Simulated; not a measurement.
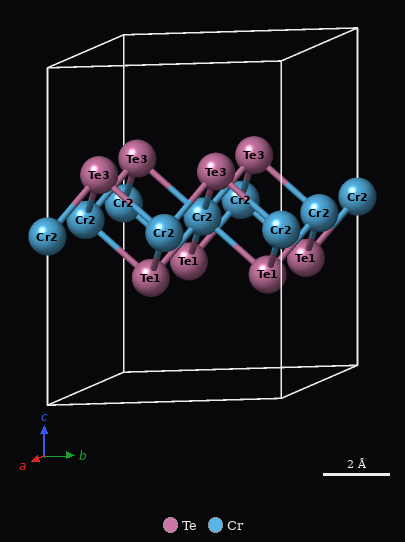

Fig. 1: The input geometry (ball-and-stick view of the 2 × 2 repeat of the cell, with the vacuum cut short, seen slightly off an axis; atoms are numbered from 1 in the order of the input). Near neighbours in the crystal (not all of them lie inside the picture): Te has 3 Cr at 2.68 Å; Cr has 6 Te at 2.68 Å.

# Run report: CrTe$_{2}$, geometry relaxation (part 1 of 2)

- system: CrTe$_{2}$ (slab, 3 atoms in the cell)
- method: DFT LDA, scalar-relativistic, plane waves, PAW, spin-polarised

The structure derives from a Materials Project entry. Figures and captions count atoms from 1; the log counts them from 0 in places.

What the program printed:
```
Engine: dft, x86_64-unknown-linux-gnu
Pseudopotentials: kind: paw
Pseudopotential: Te, paw, valence charge 16, recommended cutoff 420 eV (normal), Te.paw
Pseudopotential: Cr, paw, valence charge 14, recommended cutoff 420 eV (normal), Cr.paw
Functional definition: SPW92
  exchange = slater_x
  correlation = pw_c
Crystal: 3 atoms, lattice volume = 365.984 Å³
Basis set: ecut = 420 eV, 7067 PW (Γ)
Bands: 30, of which v1, the nominal top of the filled ones, is band 23 counted from 1 (22 counted from 0)
Symmetry: 12 space group operations
Space group: P-3m1 (ITA 164), of the structure as read, at distance tolerance 7.2e-5 Å
Magnetic group: BNS 164.85 (UNI 1315), of the structure as read, at distance tolerance 7.2e-5 Å
k-points: 27 of 225
Non-local potential: Te, projectors of the file, l = 0: 2, l = 1: 2, l = 2: 2, l = 3: 2
Non-local potential: Cr, projectors of the file, l = 0: 3, l = 1: 2, l = 2: 3, l = 3: 1
PAW form: soft (Blöchl's): semilocal exchange-correlation on the pseudo side does not see the compensation charge
PAW frozen core: Te, regenerated for the run's functional, and the local potential with it (the file was generated under x = pbe(κ = 0.804, μ = 0.2195149727645171), c = pbe(β = 0.06672455060314922))
PAW frozen core: Cr, regenerated for the run's functional, and the local potential with it (the file was generated under x = pbe(κ = 0.804, μ = 0.2195149727645171), c = pbe(β = 0.06672455060314922))
PAW one-centre angular grid: Te, 590 points (default); XC on 64 Gauss nodes
PAW one-centre angular grid: Cr, 590 points (default); XC on 64 Gauss nodes
Initial density: superposition of atomic densities (neutral atoms: chi_scale 0, normalization atom)
Starting moments: Σ|m| = 3.17 μB on 3 of 3 sites
Initial wavefunctions: pseudopotential atomic-orbital guess
Functional: x = slater, c = lda
SCF iter   1: F=—  HF=-16978.129156 eV  |F-HF|=—  |Δ(HF+E_count)|=         —  Δρ=1.93e-2 (↑1.93e-2 ↓1.33e-2)  dr2=3.76e0  dr2_m=1.05e-1  M=2.235 μB ∫|m|=2.792 μB  β_m=0.30  ethr=3.10e-3  ⟨swp⟩=16.7  Hψ=11985  notcnv=0
Mixer restart at iter 1: flushing history
preconditioner: auto → LDOS  [metal: Δε(μ)=0.030 eV  Ē_g=7.959 eV  σ=0.100 eV  W_gap=0.16  n_scr=18 (ndim 8)  ℏωp=8.2 eV  f_vac=0.760  D(μ)=3.02/eV (n_scr^D=12)]
spin=Collinear: LDOS preconditioning applied to the charge; magnetization (m = ρ↑ − ρ↓) channel mixes plain (no charge-response kernel on spin).
SCF iter   2: F=—  HF=-16977.413130 eV  |F-HF|=—  |Δ(HF+E_count)|=   7.16e-1  Δρ=8.85e-3 (↑8.62e-3 ↓8.85e-3)  dr2=1.04e0  dr2_m=4.20e-2  M=2.279 μB ∫|m|=2.870 μB  β_m=0.44  ethr=3.10e-3  ⟨swp⟩=3.5  Hψ=3504  notcnv=0  defer=118
SCF iter   3: F=—  HF=-16977.332583 eV  |F-HF|=—  |Δ(HF+E_count)|=   8.05e-2  Δρ=3.70e-3 (↑2.35e-3 ↓3.70e-3)  dr2=5.51e-2  dr2_m=2.17e-2  M=2.322 μB ∫|m|=2.956 μB  β_m=0.61  ethr=2.27e-3  ⟨swp⟩=3.0  Hψ=2635  notcnv=0  defer=118
SCF iter   4: F=—  HF=-16977.349489 eV  |F-HF|=—  |Δ(HF+E_count)|=         —  Δρ=2.44e-3 (↑2.44e-3 ↓2.17e-3)  dr2=1.55e-3  dr2_m=1.75e-2  M=2.383 μB ∫|m|=3.114 μB  β_m=0.61  ethr=1.20e-4  ⟨swp⟩=3.5  Hψ=3573  notcnv=0  defer=119
SCF iter   5: F=—  HF=-16977.348481 eV  |F-HF|=—  |Δ(HF+E_count)|=   1.01e-3  Δρ=1.25e-3 (↑1.25e-3 ↓7.83e-4)  dr2=1.10e-3  dr2_m=3.40e-3  M=2.386 μB ∫|m|=3.130 μB  β_m=0.80  ethr=3.37e-6  ⟨swp⟩=3.6  Hψ=3415  notcnv=0  defer=119
SCF iter   6: F=—  HF=-16977.347619 eV  |F-HF|=—  |Δ(HF+E_count)|=   8.61e-4  Δρ=1.62e-4 (↑1.62e-4 ↓6.82e-5)  dr2=8.34e-5  dr2_m=3.67e-5  M=2.380 μB ∫|m|=3.130 μB  β_m=0.78  ethr=2.39e-6  ⟨swp⟩=3.3  Hψ=3201  notcnv=0  defer=119
SCF iter   7: F=—  HF=-16977.347641 eV  |F-HF|=—  |Δ(HF+E_count)|=   2.11e-5  Δρ=1.57e-5 (↑7.59e-6 ↓1.57e-5)  dr2=9.08e-7  dr2_m=2.80e-7  M=2.381 μB ∫|m|=3.130 μB  β_m=0.79  ethr=1.81e-7  ⟨swp⟩=3.6  Hψ=3087  notcnv=0  defer=119
SCF iter   8: F=—  HF=-16977.347644 eV  |F-HF|=—  |Δ(HF+E_count)|=   3.03e-6  Δρ=3.74e-6 (↑3.74e-6 ↓2.06e-6)  dr2=7.33e-8  dr2_m=1.64e-8  M=2.381 μB ∫|m|=3.130 μB  β_m=0.78  ethr=1.97e-9  ⟨swp⟩=3.7  Hψ=3511  notcnv=0  defer=119
iter 9 did not close the SCF: its close was put off for the exchange–correlation potential of the local minority spin (scf_convergence_deferred on its scf_iter line)
SCF iter   9: F=-16977.347644 eV  HF=-16977.347644 eV  |F-HF|=2.59e-9  |Δ(HF+E_count)|=   1.48e-7  Δρ=6.66e-7 (↑6.66e-7 ↓6.20e-7)  dr2=3.88e-9  dr2_m=6.92e-10  M=2.380 μB ∫|m|=3.130 μB  β_m=0.76  ethr=1.59e-10  ⟨swp⟩=23.5  Hψ=17370  notcnv=0
iter 10 did not close the SCF: its close was put off for an unfilled level that stood over its bar (scf_convergence_deferred on its scf_iter line)
SCF iter  10: F=-16977.347644 eV  HF=-16977.347644 eV  |F-HF|=2.18e-11  |Δ(HF+E_count)|=   3.13e-9  Δρ=9.54e-8 (↑9.54e-8 ↓7.86e-8)  dr2=9.00e-11  dr2_m=9.38e-12  M=2.380 μB ∫|m|=3.130 μB  β_m=0.78  ethr=8.44e-12  ⟨swp⟩=8.7  Hψ=10051  notcnv=0
SCF iter  11: F=-16977.347644 eV  HF=-16977.347644 eV  |F-HF|=8.73e-11  |Δ(HF+E_count)|=  1.53e-10  Δρ=3.42e-8 (↑2.81e-8 ↓3.42e-8)  dr2=2.96e-11  dr2_m=4.37e-13  M=2.380 μB ∫|m|=3.130 μB  ethr=1.00e-12  ⟨swp⟩=6.5  Hψ=7601  notcnv=0
SCF 1 converged in 11 iterations: F = -16977.347644 eV  dr2 = 2.96e-11
  greatest PAW one-centre occupation: 1.000 electrons in one spin orbital (limit 2), on the Cr atom at site 1 (counted from 0), in its partial waves of l = 0
relax step   1: F+E_penalty+E_count = -16977.34764376 eV  Δ(F+E_penalty+E_count) = +0.000e0 eV  max|allowed force component| = 5.668e-1 eV/Å  Δτ_max = 0.0000 Å  P = -2.162 N/m  Ω = 365.984 Å³  fix = [c, alpha, beta]  reactions: c -0.000 N/m  (11 SCF iters, dr2 threshold 1.00e-7 eV, accepted)
Crystal: 3 atoms, lattice volume = 360.838 Å³
Basis set: ecut = 420 eV, 6923 PW (Γ)
Initial density: handed on by an earlier stage of this run
Starting moments: Σ|m| = 3.17 μB on 3 of 3 sites; this step starts from the density that it was given
Initial wavefunctions: those handed on with the density
iter 1 solved again at ethr=5.58e-5 eV; its pass at ethr=3.10e-3 eV (dr2=2.56e-2 eV) is discarded
SCF iter   1: F=—  HF=-16977.300665 eV  |F-HF|=—  |Δ(HF+E_count)|=         —  Δρ=4.75e-3 (↑4.75e-3 ↓4.32e-3)  dr2=2.57e-2  dr2_m=6.00e-2  M=2.223 μB ∫|m|=2.805 μB  β_m=0.30  ethr=5.58e-5  ⟨swp⟩=3.0  Hψ=12621  notcnv=0
preconditioner: auto → LDOS  [metal: Δε(μ)=0.028 eV  Ē_g=7.983 eV  σ=0.100 eV  W_gap=0.15  n_scr=18 (ndim 8)  ℏωp=8.3 eV  f_vac=0.775  D(μ)=2.01/eV (n_scr^D=10)]
spin=Collinear: LDOS preconditioning applied to the charge; magnetization (m = ρ↑ − ρ↓) channel mixes plain (no charge-response kernel on spin).
SCF iter   2: F=—  HF=-16977.312064 eV  |F-HF|=—  |Δ(HF+E_count)|=   1.14e-2  Δρ=3.22e-3 (↑3.22e-3 ↓3.03e-3)  dr2=9.12e-3  dr2_m=2.87e-2  M=2.225 μB ∫|m|=2.805 μB  β_m=0.61  ethr=5.58e-5  ⟨swp⟩=1.9  Hψ=1887  notcnv=0
SCF iter   3: F=—  HF=-16977.328119 eV  |F-HF|=—  |Δ(HF+E_count)|=   1.61e-2  Δρ=6.23e-4 (↑6.23e-4 ↓3.18e-4)  dr2=7.55e-4  dr2_m=6.17e-4  M=2.224 μB ∫|m|=2.791 μB  β_m=0.60  ethr=1.98e-5  ⟨swp⟩=3.0  Hψ=3403  notcnv=0  defer=1
SCF iter   4: F=—  HF=-16977.327916 eV  |F-HF|=—  |Δ(HF+E_count)|=   2.03e-4  Δρ=8.17e-5 (↑5.09e-5 ↓8.17e-5)  dr2=5.74e-5  dr2_m=2.56e-6  M=2.225 μB ∫|m|=2.793 μB  β_m=0.61  ethr=1.64e-6  ⟨swp⟩=3.0  Hψ=3311  notcnv=0  defer=1
SCF iter   5: F=—  HF=-16977.327965 eV  |F-HF|=—  |Δ(HF+E_count)|=   4.82e-5  Δρ=2.70e-5 (↑2.70e-5 ↓1.88e-5)  dr2=2.16e-6  dr2_m=9.70e-7  M=2.224 μB ∫|m|=2.791 μB  β_m=0.69  ethr=1.25e-7  ⟨swp⟩=4.1  Hψ=3747  notcnv=0  defer=2
SCF iter   6: F=—  HF=-16977.327975 eV  |F-HF|=—  |Δ(HF+E_count)|=   1.02e-5  Δρ=5.08e-6 (↑4.70e-6 ↓5.08e-6)  dr2=1.13e-7  dr2_m=4.65e-8  M=2.224 μB ∫|m|=2.791 μB  β_m=0.82  ethr=4.70e-9  ⟨swp⟩=3.5  Hψ=3479  notcnv=0  defer=3
iter 7 did not close the SCF: its close was put off until two iterations running show no level that it waits for move by more than its bar (scf_convergence_deferred on its scf_iter line)
SCF iter   7: F=-16977.327976 eV  HF=-16977.327976 eV  |F-HF|=5.88e-8  |Δ(HF+E_count)|=   8.39e-7  Δρ=3.63e-6 (↑3.63e-6 ↓8.80e-7)  dr2=6.47e-8  dr2_m=6.89e-9  M=2.224 μB ∫|m|=2.790 μB  β_m=0.77  ethr=2.45e-10  ⟨swp⟩=17.4  Hψ=16896  notcnv=0
iter 8 did not close the SCF: its close was put off until two iterations running show no level that it waits for move by more than its bar (scf_convergence_deferred on its scf_iter line)
SCF iter   8: F=-16977.327976 eV  HF=-16977.327976 eV  |F-HF|=3.78e-9  |Δ(HF+E_count)|=   1.90e-9  Δρ=6.84e-7 (↑6.84e-7 ↓4.72e-7)  dr2=5.00e-9  dr2_m=9.44e-11  M=2.224 μB ∫|m|=2.790 μB  β_m=0.76  ethr=1.41e-10  ⟨swp⟩=9.0  Hψ=10550  notcnv=0
SCF iter   9: F=-16977.327976 eV  HF=-16977.327976 eV  |F-HF|=1.31e-10  |Δ(HF+E_count)|=  1.46e-10  Δρ=1.03e-7 (↑1.03e-7 ↓7.76e-8)  dr2=1.58e-10  dr2_m=3.42e-12  M=2.224 μB ∫|m|=2.790 μB  ethr=1.09e-11  ⟨swp⟩=8.6  Hψ=10383  notcnv=0
SCF 2 converged in 9 iterations: F = -16977.327976 eV  dr2 = 1.58e-10
[... from here on the iterations of each SCF are left out, up to the last one ...]
relax step   2: F+E_penalty+E_count = -16977.32797562 eV  Δ(F+E_penalty+E_count) = +1.967e-2 eV  max|allowed force component| = 8.378e-1 eV/Å  Δτ_max = 0.1536 Å  P = +1.971 N/m  Ω = 360.838 Å³  energy of the carried Pulay correction = +3.787e-4 eV  fix = [c, alpha, beta]  (9 SCF iters, dr2 threshold 3.00e-7 eV, rejected (line search))
Crystal: 3 atoms, lattice volume = 359.947 Å³
Basis set: ecut = 420 eV, 6911 PW (Γ)
preconditioner: auto → LDOS  [metal: Δε(μ)=0.010 eV  Ē_g=7.762 eV  σ=0.100 eV  W_gap=0.06  n_scr=18 (ndim 8)  ℏωp=8.3 eV  f_vac=0.767  D(μ)=2.44/eV (n_scr^D=10)]
spin=Collinear: LDOS preconditioning applied to the charge; magnetization (m = ρ↑ − ρ↓) channel mixes plain (no charge-response kernel on spin).
SCF 3 converged in 10 iterations: F = -16977.398346 eV  dr2 = 3.68e-13
relax step   3: F+E_penalty+E_count = -16977.39834563 eV  Δ(F+E_penalty+E_count) = -5.070e-2 eV  max|allowed force component| = 8.602e-2 eV/Å  Δτ_max = 0.0525 Å  P = -0.387 N/m  Ω = 359.947 Å³  energy of the carried Pulay correction = +4.449e-4 eV  fix = [c, alpha, beta]  reactions: c -0.000 N/m  (10 SCF iters, accepted)
Crystal: 3 atoms, lattice volume = 358.973 Å³
Basis set: ecut = 420 eV, 6893 PW (Γ)
preconditioner: auto → LDOS  [metal: Δε(μ)=0.018 eV  Ē_g=7.794 eV  σ=0.100 eV  W_gap=0.10  n_scr=14 (ndim 8)  ℏωp=8.3 eV  f_vac=0.768  D(μ)=2.36/eV (n_scr^D=10)]
spin=Collinear: LDOS preconditioning applied to the charge; magnetization (m = ρ↑ − ρ↓) channel mixes plain (no charge-response kernel on spin).
SCF 4 converged in 8 iterations: F = -16977.399560 eV  dr2 = 2.22e-11
relax step   4: F+E_penalty+E_count = -16977.39956002 eV  Δ(F+E_penalty+E_count) = -1.214e-3 eV  max|allowed force component| = 7.374e-4 eV/Å  Δτ_max = 0.0081 Å  P = -0.071 N/m  Ω = 358.973 Å³  energy of the carried Pulay correction = +5.173e-4 eV  fix = [c, alpha, beta]  reactions: c -0.000 N/m  (8 SCF iters, dr2 threshold 3.00e-7 eV, accepted)
Crystal: 3 atoms, lattice volume = 358.441 Å³
preconditioner: auto → LDOS  [metal: Δε(μ)=0.019 eV  Ē_g=7.795 eV  σ=0.100 eV  W_gap=0.10  n_scr=14 (ndim 8)  ℏωp=8.3 eV  f_vac=0.768  D(μ)=2.36/eV (n_scr^D=10)]
spin=Collinear: LDOS preconditioning applied to the charge; magnetization (m = ρ↑ − ρ↓) channel mixes plain (no charge-response kernel on spin).
SCF 5 converged in 6 iterations: F = -16977.399646 eV  dr2 = 3.17e-10
relax step   5: F+E_penalty+E_count = -16977.39964566 eV  Δ(F+E_penalty+E_count) = -8.564e-5 eV  max|allowed force component| = 1.965e-3 eV/Å  Δτ_max = 0.0011 Å  P = -0.016 N/m  Ω = 358.441 Å³  energy of the carried Pulay correction = +5.570e-4 eV  fix = [c, alpha, beta]  reactions: c -0.000 N/m  (6 SCF iters, dr2 threshold 7.03e-9 eV, accepted)
Initial wavefunctions: pseudopotential atomic-orbital guess (no wavefunctions were taken with the density)
eigensolver tolerance schedule: the retry pair's looser diagonalisation over-reported the residual by 1304.83 of it (diagonalisation noise at 2.25 of the residual, at the tolerance the schedule requests for it); recorded, not acted on — ethr = c·dr2/N_el stays at c = 1.0e-1
spin=Collinear: LDOS preconditioning applied to the charge; magnetization (m = ρ↑ − ρ↓) channel mixes plain (no charge-response kernel on spin).
SCF 6 converged in 8 iterations: F = -16977.399125 eV  dr2 = 5.38e-14
relax step   6: F+E_penalty+E_count = -16977.39912523 eV  Δ(F+E_penalty+E_count) = +5.204e-4 eV  max|allowed force component| = 1.967e-3 eV/Å  Δτ_max = 0.0000 Å  P = -0.021 N/m  Ω = 358.441 Å³  fix = [c, alpha, beta]  reactions: c -0.000 N/m  stress off target by 2.06e-2 N/m on what of the cell is left free  SCF on the basis re-selected at this cell (its energy is not comparable with the rows above)  (8 SCF iters)
basis re-selected at this cell: Δ(F+E_penalty+E_count) = +5.204e-4 eV, ΔP = -0.005 N/m vs the last step (what re-selecting the basis moved, of the pressure what is left beyond the Pulay correction that the steps carried, after the strain that the cell walked since its last selection, with what the two solves' SCF thresholds leave and, on support functions, any second-order correction that the steps lacked; it is no measure of the basis error at this ecutwfc). The dense FFT grid was sized anew with the basis: this SCF ran on 24×24×216 points, the steps before it on 25×25×216, so part of this shift can come from that change (see relax.cell in the input reference). This SCF's stress stands 2.06e-2 N/m from its target on what of the cell is left free (relax.cell.stress_2d_tol is 2.00e-2 N/m) and its largest allowed force component is 1.97e-3 eV/Å (relax.f_tol is 5.00e-3 eV/Å): not within both, so this SCF does not close the relaxation
Crystal: 3 atoms, lattice volume = 358.180 Å³
preconditioner: auto → LDOS  [metal: Δε(μ)=0.019 eV  Ē_g=7.795 eV  σ=0.100 eV  W_gap=0.11  n_scr=14 (ndim 8)  ℏωp=8.3 eV  f_vac=0.768  D(μ)=2.36/eV (n_scr^D=10)]
spin=Collinear: LDOS preconditioning applied to the charge; magnetization (m = ρ↑ − ρ↓) channel mixes plain (no charge-response kernel on spin).
SCF 7 converged in 7 iterations: F = -16977.399153 eV  dr2 = 6.57e-12
relax step   7: F+E_penalty+E_count = -16977.39915262 eV  Δ(F+E_penalty+E_count) = -2.739e-5 eV  max|allowed force component| = 9.444e-5 eV/Å  Δτ_max = 0.0009 Å  P = -0.002 N/m  Ω = 358.180 Å³  energy of the carried Pulay correction = +1.972e-5 eV  fix = [c, alpha, beta]  reactions: c -0.000 N/m  (7 SCF iters, dr2 threshold 5.97e-10 eV, accepted)
iter 1 solved again at ethr=1.81e-6 eV; its pass at ethr=3.10e-3 eV (dr2=8.34e-4 eV) is discarded
SCF iter   1: F=—  HF=-16977.399065 eV  |F-HF|=—  |Δ(HF+E_count)|=         —  Δρ=1.28e-6 (↑1.28e-6 ↓8.06e-7)  dr2=6.30e-9  dr2_m=5.44e-10  M=2.264 μB ∫|m|=2.924 μB  β_m=0.65  ethr=1.81e-6  ⟨swp⟩=5.6  Hψ=17544  notcnv=0
eigensolver tolerance schedule: the retry pair's looser diagonalisation over-reported the residual by 132298.61 of it (diagonalisation noise at an unbounded share of the residual, at the tolerance the schedule requests for it); recorded, not acted on — ethr = c·dr2/N_el stays at c = 1.0e-1
spin=Collinear: LDOS preconditioning applied to the charge; magnetization (m = ρ↑ − ρ↓) channel mixes plain (no charge-response kernel on spin).
SCF iter   2: F=—  HF=-16977.399129 eV  |F-HF|=—  |Δ(HF+E_count)|=   6.41e-5  Δρ=9.02e-7 (↑9.02e-7 ↓6.51e-7)  dr2=8.45e-9  dr2_m=1.96e-10  M=2.264 μB ∫|m|=2.924 μB  β_m=0.35  ethr=1.37e-11  ⟨swp⟩=6.7  Hψ=6185  notcnv=0
SCF iter   3: F=—  HF=-16977.399129 eV  |F-HF|=—  |Δ(HF+E_count)|=   2.14e-9  Δρ=5.80e-7 (↑5.80e-7 ↓3.34e-7)  dr2=2.39e-9  dr2_m=1.13e-10  M=2.264 μB ∫|m|=2.924 μB  β_m=0.68  ethr=1.37e-11  ⟨swp⟩=2.8  Hψ=2819  notcnv=0
SCF iter   4: F=—  HF=-16977.399129 eV  |F-HF|=—  |Δ(HF+E_count)|=  7.64e-10  Δρ=8.89e-8 (↑7.38e-8 ↓8.89e-8)  dr2=1.16e-10  dr2_m=8.61e-12  M=2.264 μB ∫|m|=2.924 μB  β_m=0.71  ethr=5.20e-12  ⟨swp⟩=2.5  Hψ=2753  notcnv=0
SCF iter   5: F=—  HF=-16977.399129 eV  |F-HF|=—  |Δ(HF+E_count)|=  2.26e-10  Δρ=1.30e-7 (↑1.30e-7 ↓8.96e-8)  dr2=1.06e-10  dr2_m=5.51e-12  M=2.264 μB ∫|m|=2.924 μB  β_m=0.68  ethr=1.00e-12  ⟨swp⟩=4.0  Hψ=3447  notcnv=0
SCF iter   6: F=—  HF=-16977.399129 eV  |F-HF|=—  |Δ(HF+E_count)|=  1.09e-10  Δρ=7.80e-8 (↑7.80e-8 ↓4.72e-8)  dr2=2.52e-11  dr2_m=2.96e-12  M=2.264 μB ∫|m|=2.924 μB  β_m=0.84  ethr=1.00e-12  ⟨swp⟩=1.5  Hψ=1701  notcnv=0
SCF iter   7: F=—  HF=-16977.399129 eV  |F-HF|=—  |Δ(HF+E_count)|=  3.27e-11  Δρ=3.55e-8 (↑3.55e-8 ↓1.82e-8)  dr2=4.75e-12  dr2_m=6.57e-13  M=2.264 μB ∫|m|=2.924 μB  β_m=0.65  ethr=1.00e-12  ⟨swp⟩=2.0  Hψ=1955  notcnv=0
SCF iter   8: F=-16977.399129 eV  HF=-16977.399129 eV  |F-HF|=6.91e-11  |Δ(HF+E_count)|=  3.27e-11  Δρ=1.77e-8 (↑1.77e-8 ↓9.32e-9)  dr2=1.07e-12  dr2_m=1.63e-13  M=2.264 μB ∫|m|=2.924 μB  ethr=1.00e-12  ⟨swp⟩=11.4  Hψ=10421  notcnv=0
SCF 8 converged in 8 iterations: F = -16977.399129 eV  dr2 = 1.07e-12
relax step   8: F+E_penalty+E_count = -16977.39912889 eV  Δ(F+E_penalty+E_count) = +2.374e-5 eV  max|allowed force component| = 9.646e-5 eV/Å  Δτ_max = 0.0000 Å  P = -0.002 N/m  Ω = 358.180 Å³  fix = [c, alpha, beta]  reactions: c -0.000 N/m  stress off target by 2.33e-3 N/m on what of the cell is left free  SCF on the basis re-selected at this cell (its energy is not comparable with the rows above)  (8 SCF iters)
```

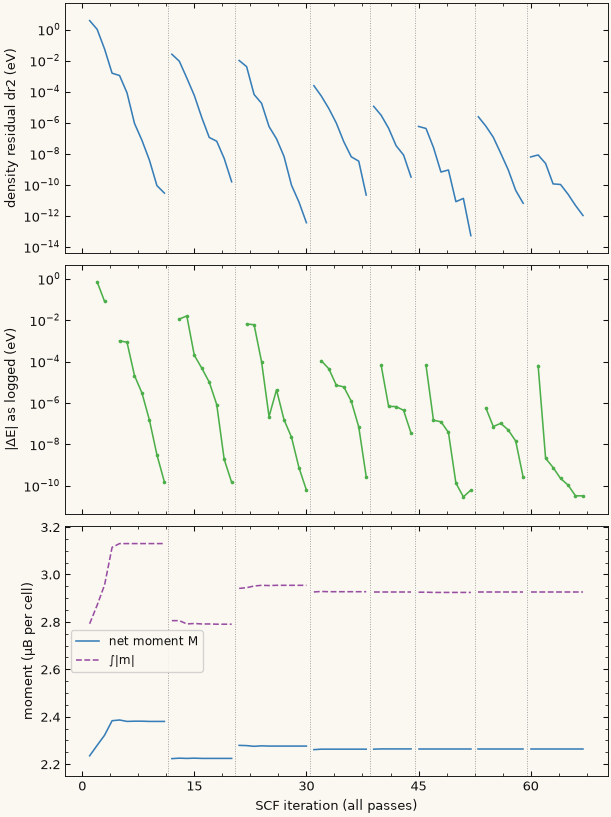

Fig. 2: Convergence of the self-consistent field: density residual dr2, size of the energy change and magnetic moment against the SCF iteration. The dotted lines part the SCF passes of the relaxation: geometry steps, rejected trials and re-solves on a re-selected basis. The 8 passes take 6 to 11 iterations each, 67 in all. The net moment goes from 2.2 to 2.3 μB per cell.

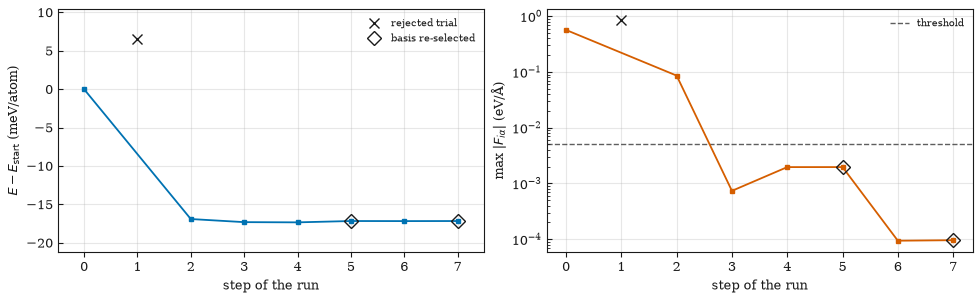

Fig. 3: Progress of the relaxation, step by step (the first geometry is step 0 here and step 1 in the log).

Run time: the LDA cell relaxation behind this (3 atoms in its input) took 3.1 min (wall time) on 2 threads of Intel Xeon Platinum 8488C (Sapphire Rapids), with a peak memory of 0.89 GiB. The command was `dft run input.yaml --threads 2 --pin off --max-ram 5120MiB --backend cpu --events-out ev --progress --plain --runs-dir out`. The host was shared, and the program was a development build.
